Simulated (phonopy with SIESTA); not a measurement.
# How the atoms of WB₂ vibrate

WB₂ in the hexagonal space group P6/mmm; a = 2.991 Å and c = 3.309 Å. The arrows show how the atoms move in three of the vibrations at the zone centre; half a period later all arrows turn round. Modes computed with LDA in SIESTA and phonopy by finite displacements in a 1 × 1 × 1 supercell (18 × 18 × 12 k-points for the unit cell).

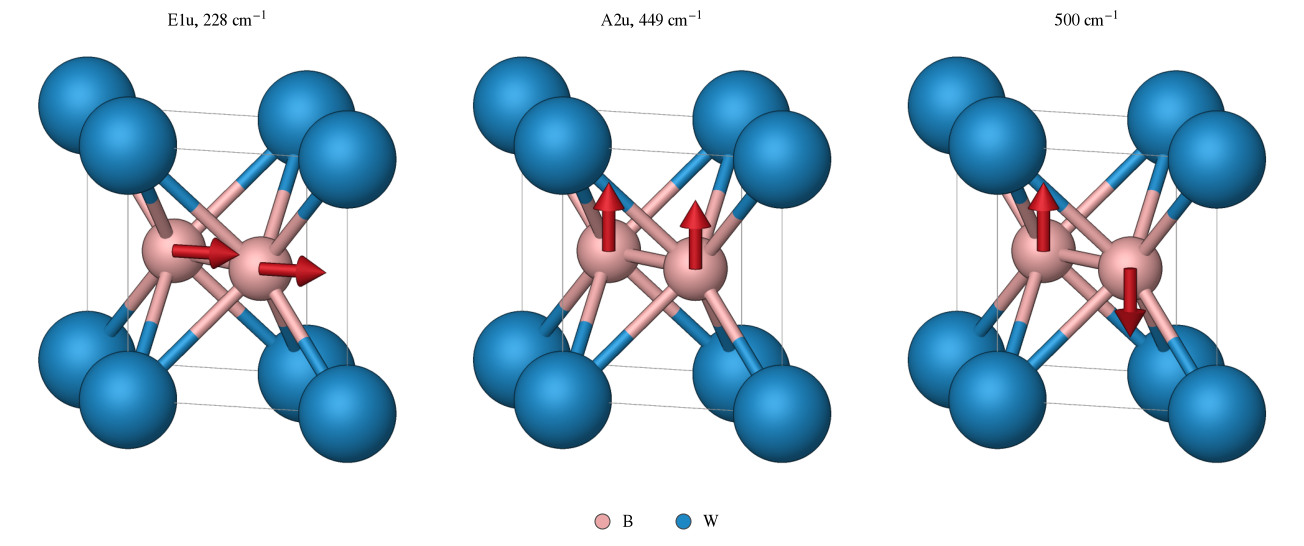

The E1u mode at 228 cm⁻¹ is twofold, so the motion can also point elsewhere; in it B has 89 % of the kinetic energy. The A2u mode at 449 cm⁻¹: B has 89 % of the kinetic energy. The mode at 500 cm⁻¹: the W atom stays at rest and the B atoms move.

Cost of the run (SIESTA, forces on displaced supercells, LDA, B2W, 3 atoms, k-mesh 18×18×12, basis DZP, supercell 1×1×1): 5.6 min of wall time on 4 threads of Arm Neoverse V1, shared host.
